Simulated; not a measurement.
# SiC: the gap under uniform expansion and compression

Moissanite 3C (SiC), cubic, space group F4̄3m (No. 216), a = 4.379 Å. The volume was set and the cell shape and atoms relaxed; bands by Quantum ESPRESSO with PBE. The gap is that between the band edges, searched over the whole zone.

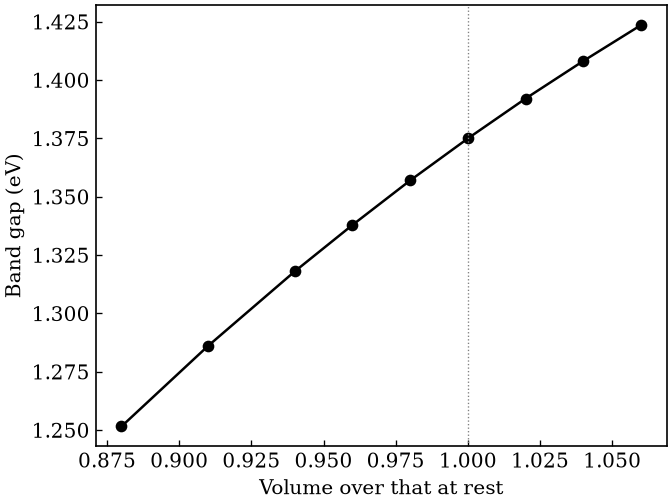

Around the cell at rest the gap widens as the crystal expands: dE_g/d(ln V) is 0.9 eV, or −4 meV/GPa. PBE as a rule gives gaps that are too small; their change with strain is more reliable.

Unless a measurement is named, the values are calculated.

Measured cost of this study's runs, whether or not they are used above (Quantum ESPRESSO's pw.x, PBE, SiC, 2 atoms, cutoff 82 Ry), all on 4 MPI ranks of Intel Xeon 6975P-C (Granite Rapids), shared host:

| run | k-mesh | dense mesh | runs | wall time |
| --- | --- | --- | --- | --- |
| SCF | 8×8×8 | – | 11 | 3.2 to 3.9 s each |
| cell relaxation | 8×8×8 | – | 1 | 10 s |
| states at fixed density | 16×16×16 | 16×16×16 | 9 | 6 to 8.3 s each |
| bands at fixed density | – | – | 18 | 3.4 to 7.5 s each |

Each time is that of one step. Some steps read the files of earlier runs, which need not all be listed here.

[This study's Quantum ESPRESSO runs used version 7.5.]
